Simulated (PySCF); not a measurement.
# OsH5 at other levels of theory

Aim: see what other levels and later steps give for OsH5.

The runs use PySCF 2.14.0; each script names its method and basis.

2 further runs of the same task are left out: 2 that didn't finish.

### 1 The system as given

OsH5: 6 atoms, charge 0, spin multiplicity 2.

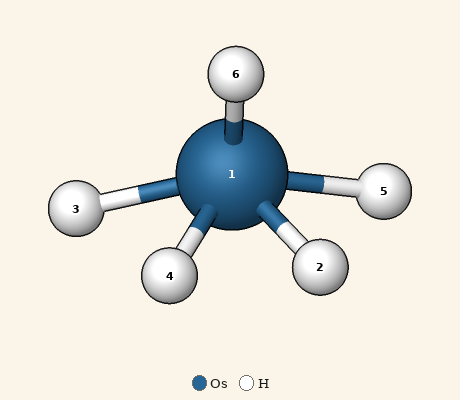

Start geometry, drawn with osmium blue, hydrogen white; atoms are numbered from 1 in the order of the file.

### 2 The base run

input.py

```python
from pyscf import gto, dft
from pyscf.prop.polarizability import uhf as pol

mol = gto.M(
    atom='Os -0.0095 0.0035 -0.01; H 0.5875 0.2562 1.4745; H 1.0107 -0.2187 -1.362; H 1.508 -0.423 0.3629; H -0.8654 1.1657 0.9036; H -0.4749 -1.4604 0.499',
    basis='def2-svp',
    ecp={'Os': 'def2-svp'},
    charge=0,
    spin=1,
    verbose=4,
)
mf = dft.UKS(mol, xc='wb97x')
mf.level_shift = 0.3
mf.kernel()
print('polarizability (a.u.)')
print(pol.Polarizability(mf).polarizability().round(4))
mf.dip_moment()
print('orbital energies (hartree):', [e[max(0, n-3):n+3].round(4) for e, n in zip(mf.mo_energy, mol.nelec)])
```

Run with:

```bash
$ OMP_NUM_THREADS=1 python input.py
```

Output:

```text
PySCF version 2.14.0

[INPUT] verbose = 4
[INPUT] num. atoms = 6
[INPUT] num. electrons = 21
[INPUT] charge = 0
[INPUT] spin (= nelec alpha-beta = 2S) = 1
[INPUT] symmetry False subgroup None
[INPUT] Mole.unit = angstrom
[INPUT] Symbol           X                Y                Z      unit          X                Y                Z       unit  Magmom
[INPUT]  1 Os    -0.009500000000   0.003500000000  -0.010000000000 AA   -0.017952398183   0.006614041436  -0.018897261246 Bohr   0.0
[INPUT]  2 H      0.587500000000   0.256200000000   1.474500000000 AA    1.110214098182   0.484147833114   2.786401170671 Bohr   0.0
[INPUT]  3 H      1.010700000000  -0.218700000000  -1.362000000000 AA    1.909946194098  -0.413283103442  -2.573806981658 Bohr   0.0
[INPUT]  4 H      1.508000000000  -0.423000000000   0.362900000000 AA    2.849706995844  -0.799354150691   0.685781610605 Bohr   0.0
[INPUT]  5 H     -0.865400000000   1.165700000000   0.903600000000 AA   -1.635368988199   2.202853743405   1.707556526157 Bohr   0.0
[INPUT]  6 H     -0.474900000000  -1.460400000000   0.499000000000 AA   -0.897430936556  -2.759756032315   0.942973336158 Bohr   0.0

nuclear repulsion = 27.9096530360383
number of shells = 27
number of NR pGTOs = 92
number of NR cGTOs = 57
basis = def2-svp
ecp = {'Os': 'def2-svp'}

******** <class 'pyscf.dft.uks.UKS'> ********
method = UKS
initial guess = minao
damping factor = 0
level_shift factor = 0.3
DIIS = <class 'pyscf.scf.diis.CDIIS'>
diis_start_cycle = 1
diis_space = 8
diis_damp = 0
SCF conv_tol = 1e-09
SCF conv_tol_grad = None
SCF max_cycles = 50
direct_scf = True
direct_scf_tol = 1e-13
number electrons alpha = 11  beta = 10
XC library pyscf.dft.libxc version 7.0.0
    S. Lehtola, C. Steigemann, M. J.T. Oliveira, and M. A.L. Marques.,  SoftwareX 7, 1–5 (2018)
XC functionals = wb97x
    J.-D. Chai and M. Head-Gordon.,  J. Chem. Phys. 128, 084106 (2008)
radial grids:
    Treutler-Ahlrichs [JCP 102, 346 (1995); DOI:10.1063/1.469408] (M4) radial grids

becke partition: Becke, JCP 88, 2547 (1988); DOI:10.1063/1.454033
pruning grids: <function nwchem_prune>
grids dens level: 3
symmetrized grids: False
atomic radii adjust function: <function treutler_atomic_radii_adjust>
small_rho_cutoff = 0
Set gradient conv threshold to 3.16228e-05
tot grids = 73352
init E= -80.8181880884076
[... the frontier-level lines of each cycle are left out ...]

cycle= 1 E= -93.1743449561628  delta_E= -12.4  |g|= 0.834  |ddm|= 5.57
cycle= 2 E= -93.3296727441595  delta_E= -0.155  |g|= 0.745  |ddm|= 1.11
cycle= 3 E= -93.5269510393924  delta_E= -0.197  |g|= 0.241  |ddm|= 0.514
cycle= 4 E= -93.5574149850707  delta_E= -0.0305  |g|= 0.0708  |ddm|= 0.22
cycle= 5 E= -93.5636081190056  delta_E= -0.00619  |g|= 0.0322  |ddm|= 0.111
cycle= 6 E= -93.5660463545232  delta_E= -0.00244  |g|= 0.0201  |ddm|= 0.0636
cycle= 7 E= -93.5677630452872  delta_E= -0.00172  |g|= 0.0117  |ddm|= 0.065
cycle= 8 E= -93.5683976467834  delta_E= -0.000635  |g|= 0.00751  |ddm|= 0.0375
cycle= 9 E= -93.5686677553921  delta_E= -0.00027  |g|= 0.0045  |ddm|= 0.0271
cycle= 10 E= -93.5687467490775  delta_E= -7.9e-05  |g|= 0.00266  |ddm|= 0.0145
cycle= 11 E= -93.5687698650196  delta_E= -2.31e-05  |g|= 0.00144  |ddm|= 0.00784
cycle= 12 E= -93.5687763881181  delta_E= -6.52e-06  |g|= 0.00082  |ddm|= 0.00398
cycle= 13 E= -93.5687782927309  delta_E= -1.9e-06  |g|= 0.000395  |ddm|= 0.00208
cycle= 14 E= -93.5687788284712  delta_E= -5.36e-07  |g|= 0.000227  |ddm|= 0.00109
cycle= 15 E= -93.5687789998352  delta_E= -1.71e-07  |g|= 0.000109  |ddm|= 0.000643
cycle= 16 E= -93.568779049221  delta_E= -4.94e-08  |g|= 5.99e-05  |ddm|= 0.000367
cycle= 17 E= -93.5687790634217  delta_E= -1.42e-08  |g|= 3.23e-05  |ddm|= 0.000199
cycle= 18 E= -93.5687790679599  delta_E= -4.54e-09  |g|= 1.93e-05  |ddm|= 0.000113
cycle= 19 E= -93.5687790697506  delta_E= -1.79e-09  |g|= 1.23e-05  |ddm|= 7.43e-05
cycle= 20 E= -93.5687790704459  delta_E= -6.95e-10  |g|= 8.31e-06  |ddm|= 4.54e-05
Extra cycle  E= -93.5687790707402  delta_E= -2.94e-10  |g|= 6.57e-06  |ddm|= 2.61e-05
converged SCF energy = -93.5687790707402  <S^2> = 0.75330434  2S+1 = 2.0033016
polarizability (a.u.)
Isotropic polarizability 43.8325988878
Polarizability anisotropy 3.9305733064
[[43.2771 -4.2278 -7.417 ]
 [-4.2278 41.8926  4.7238]
 [-7.417   4.7238 46.3281]]
Dipole moment(X, Y, Z, Debye): -0.66693,  0.60924, -0.92431
orbital energies (hartree): [array([-0.4325, -0.3685, -0.3251, -0.0242, -0.0106,  0.1281]), array([-0.4403, -0.4096, -0.3562, -0.0406, -0.0218, -0.007 ])]
```

Run time: 36 s. Hardware: 1 thread of Arm Neoverse N1, shared host; peak memory 0.36 GiB.

It gives: E(SCF) = -93.568779 Eh, ⟨S²⟩ = 0.753, μ = 1.29 D, α(xx, yy, zz) = 43.3, 41.9, 46.3 bohr³.

No search for the lowest state was made; open d or f shells can end in a higher solution.

### 3 MP2 (UHF)

Run 1 changes step after the SCF: polarizability → mp2; SCF type: UKS → UHF; functional: wb97x → none (Hartree–Fock).

Changes to input.py since step 2:

```diff
@@ -1,3 +1,2 @@
-from pyscf import gto, dft
-from pyscf.prop.polarizability import uhf as pol
+from pyscf import gto, scf, mp
 
@@ -11,7 +10,6 @@
 )
-mf = dft.UKS(mol, xc='wb97x')
+mf = scf.UHF(mol)
 mf.level_shift = 0.3
 mf.kernel()
-print('polarizability (a.u.)')
-print(pol.Polarizability(mf).polarizability().round(4))
+mp.MP2(mf).kernel()
 mf.dip_moment()
```

Run with:

```bash
$ OMP_NUM_THREADS=1 python input.py
```

Output:

```text
[... 24 set-up lines left out, the same as in an earlier log ...]
******** <class 'pyscf.scf.uhf.UHF'> ********
method = UHF
[... 14 set-up lines left out, the same as in an earlier log ...]
init E= -79.5633969510347
[... the frontier-level lines of each cycle are left out ...]

cycle= 1 E= -92.2181308477387  delta_E= -12.7  |g|= 0.805  |ddm|= 5.76
cycle= 2 E= -92.4439725862657  delta_E= -0.226  |g|= 0.536  |ddm|= 0.884
cycle= 3 E= -92.5535110426723  delta_E= -0.11  |g|= 0.164  |ddm|= 0.435
cycle= 4 E= -92.5769677463898  delta_E= -0.0235  |g|= 0.0684  |ddm|= 0.214
cycle= 5 E= -92.5872910314808  delta_E= -0.0103  |g|= 0.0383  |ddm|= 0.147
cycle= 6 E= -92.5915692169404  delta_E= -0.00428  |g|= 0.0272  |ddm|= 0.0811
cycle= 7 E= -92.5950638138926  delta_E= -0.00349  |g|= 0.0185  |ddm|= 0.0873
cycle= 8 E= -92.5968480452332  delta_E= -0.00178  |g|= 0.0132  |ddm|= 0.0649
cycle= 9 E= -92.5979783364186  delta_E= -0.00113  |g|= 0.00876  |ddm|= 0.0647
cycle= 10 E= -92.5983722983774  delta_E= -0.000394  |g|= 0.00592  |ddm|= 0.0365
cycle= 11 E= -92.5985819691719  delta_E= -0.00021  |g|= 0.00374  |ddm|= 0.0317
cycle= 12 E= -92.5986584620277  delta_E= -7.65e-05  |g|= 0.00249  |ddm|= 0.0197
cycle= 13 E= -92.5986905739969  delta_E= -3.21e-05  |g|= 0.00158  |ddm|= 0.0145
cycle= 14 E= -92.5987008891087  delta_E= -1.03e-05  |g|= 0.00102  |ddm|= 0.00775
cycle= 15 E= -92.5987046713306  delta_E= -3.78e-06  |g|= 0.000627  |ddm|= 0.00463
cycle= 16 E= -92.5987061646781  delta_E= -1.49e-06  |g|= 0.000363  |ddm|= 0.0027
cycle= 17 E= -92.5987066831388  delta_E= -5.18e-07  |g|= 0.000211  |ddm|= 0.00137
cycle= 18 E= -92.5987069081203  delta_E= -2.25e-07  |g|= 0.000137  |ddm|= 0.000936
cycle= 19 E= -92.5987070126876  delta_E= -1.05e-07  |g|= 8.99e-05  |ddm|= 0.000687
cycle= 20 E= -92.5987070629682  delta_E= -5.03e-08  |g|= 5.98e-05  |ddm|= 0.00059
cycle= 21 E= -92.5987070776371  delta_E= -1.47e-08  |g|= 4.18e-05  |ddm|= 0.000323
cycle= 22 E= -92.5987070836247  delta_E= -5.99e-09  |g|= 2.45e-05  |ddm|= 0.000174
cycle= 23 E= -92.5987070857755  delta_E= -2.15e-09  |g|= 1.67e-05  |ddm|= 8.55e-05
cycle= 24 E= -92.5987070866849  delta_E= -9.09e-10  |g|= 1.13e-05  |ddm|= 4.99e-05
Extra cycle  E= -92.5987070870795  delta_E= -3.95e-10  |g|= 9.11e-06  |ddm|= 2.56e-05
converged SCF energy = -92.5987070870795  <S^2> = 0.78299048  2S+1 = 2.0327228

******** <class 'pyscf.mp.ump2.UMP2'> ********
nocc = (np.int64(11), np.int64(10)), nmo = (57, 57)
E(UMP2) = -93.0544983346343  E_corr = -0.455791247554859
E(SCS-UMP2) = -93.0278312413428  E_corr = -0.429124154263349
E_corr(same-spin) = -0.135952318618249
E_corr(oppo-spin) = -0.319838928936611
Dipole moment(X, Y, Z, Debye): -0.72858,  0.74927, -1.06073
orbital energies (hartree): [array([-0.4821, -0.4377, -0.3533,  0.0056,  0.022 ,  0.1484]), array([-0.4681, -0.4297, -0.4088,  0.0151,  0.0378,  0.0478])]
```

Wall time 2.1 s (1 thread of Arm Neoverse N1, shared host).

Outcome: E(SCF) = -92.598707 Eh, E(MP2) − E(SCF) = -0.45579 Eh, ⟨S²⟩ = 0.783, μ = 1.49 D (of the SCF density).

### 4 Wb97

Run 2 changes functional: wb97x → wb97.

Changes to input.py since step 2:

```diff
@@ -11,3 +11,3 @@
 )
-mf = dft.UKS(mol, xc='wb97x')
+mf = dft.UKS(mol, xc='wb97')
 mf.level_shift = 0.3
```

Run with:

```bash
$ OMP_NUM_THREADS=1 python input.py
```

Output:

```text
[... 41 set-up lines left out, the same as in an earlier log ...]
XC functionals = wb97
[... 12 set-up lines left out, the same as in an earlier log ...]
init E= -80.7863725135646
[... the frontier-level lines of each cycle are left out ...]

cycle= 1 E= -93.1409607818378  delta_E= -12.4  |g|= 0.833  |ddm|= 5.56
cycle= 2 E= -93.3122850372382  delta_E= -0.171  |g|= 0.733  |ddm|= 1.11
cycle= 3 E= -93.5022446861996  delta_E= -0.19  |g|= 0.241  |ddm|= 0.507
cycle= 4 E= -93.5333519665455  delta_E= -0.0311  |g|= 0.0716  |ddm|= 0.223
cycle= 5 E= -93.5402786697244  delta_E= -0.00693  |g|= 0.033  |ddm|= 0.118
cycle= 6 E= -93.5429646755678  delta_E= -0.00269  |g|= 0.021  |ddm|= 0.0663
cycle= 7 E= -93.5448522419506  delta_E= -0.00189  |g|= 0.0123  |ddm|= 0.0676
cycle= 8 E= -93.5455595557664  delta_E= -0.000707  |g|= 0.0078  |ddm|= 0.0398
cycle= 9 E= -93.545850824491  delta_E= -0.000291  |g|= 0.00465  |ddm|= 0.0279
cycle= 10 E= -93.5459354497251  delta_E= -8.46e-05  |g|= 0.00274  |ddm|= 0.0147
cycle= 11 E= -93.5459615924625  delta_E= -2.61e-05  |g|= 0.00149  |ddm|= 0.00849
cycle= 12 E= -93.5459686265169  delta_E= -7.03e-06  |g|= 0.000798  |ddm|= 0.0042
cycle= 13 E= -93.5459705528666  delta_E= -1.93e-06  |g|= 0.000398  |ddm|= 0.00213
cycle= 14 E= -93.5459711230576  delta_E= -5.7e-07  |g|= 0.000205  |ddm|= 0.00117
cycle= 15 E= -93.5459712750366  delta_E= -1.52e-07  |g|= 0.000101  |ddm|= 0.000609
cycle= 16 E= -93.5459713174276  delta_E= -4.24e-08  |g|= 5.83e-05  |ddm|= 0.000337
cycle= 17 E= -93.5459713297091  delta_E= -1.23e-08  |g|= 3.05e-05  |ddm|= 0.000178
cycle= 18 E= -93.5459713336313  delta_E= -3.92e-09  |g|= 1.75e-05  |ddm|= 0.000103
cycle= 19 E= -93.5459713349828  delta_E= -1.35e-09  |g|= 1.12e-05  |ddm|= 6.08e-05
cycle= 20 E= -93.5459713355489  delta_E= -5.66e-10  |g|= 7.54e-06  |ddm|= 3.99e-05
Extra cycle  E= -93.5459713357733  delta_E= -2.24e-10  |g|= 5.96e-06  |ddm|= 2.21e-05
converged SCF energy = -93.5459713357733  <S^2> = 0.75310782  2S+1 = 2.0031054
polarizability (a.u.)
Isotropic polarizability 43.6314181947
Polarizability anisotropy 3.88791697879
[[43.054  -4.2074 -7.4101]
 [-4.2074 41.7319  4.689 ]
 [-7.4101  4.689  46.1084]]
Dipole moment(X, Y, Z, Debye): -0.68435,  0.64183, -0.95862
orbital energies (hartree): [array([-0.4422, -0.3792, -0.3337, -0.018 , -0.0044,  0.1355]), array([-0.4498, -0.419 , -0.3675, -0.0328, -0.0157, -0.0014])]
```

Wall time 35 s (1 thread of Arm Neoverse N1, shared host).

Result: E(SCF) = -93.545971 Eh, ⟨S²⟩ = 0.753, μ = 1.34 D, α(xx, yy, zz) = 43.1, 41.7, 46.1 bohr³.

### 5 Comparison

| run | E(SCF) (hartree) | from base (eV) | cycles | gap, α spin (eV) | SCF dipole (D) | after the SCF |
| --- | --- | --- | --- | --- | --- | --- |
| base | -93.568779 | 0 | 20 | 8.19 | 1.29 | n/a |
| MP2 (UHF) | -92.598707 | not comparable | 24 | 9.77 | 1.49 | MP2 correlation -12.403 eV |
| wb97 | -93.545971 | not comparable | 20 | 8.59 | 1.34 | n/a |

Wall time on 1 thread of Arm Neoverse N1, shared host, start-up included: base 36 s; MP2 (UHF) 2.1 s; wb97 35 s.

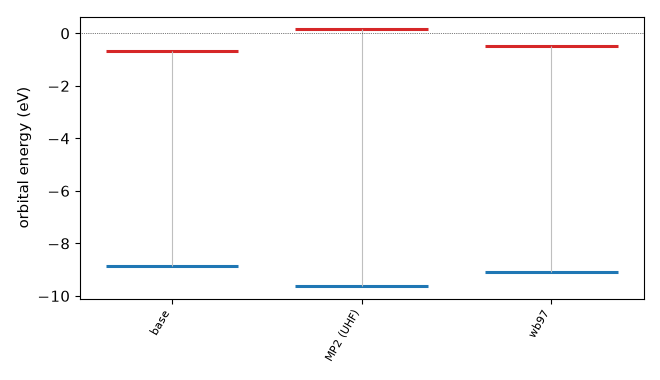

Frontier levels by run: filled blue, empty red. Open-shell runs show the α spin alone.

A lower total energy from another functional means nothing by itself.
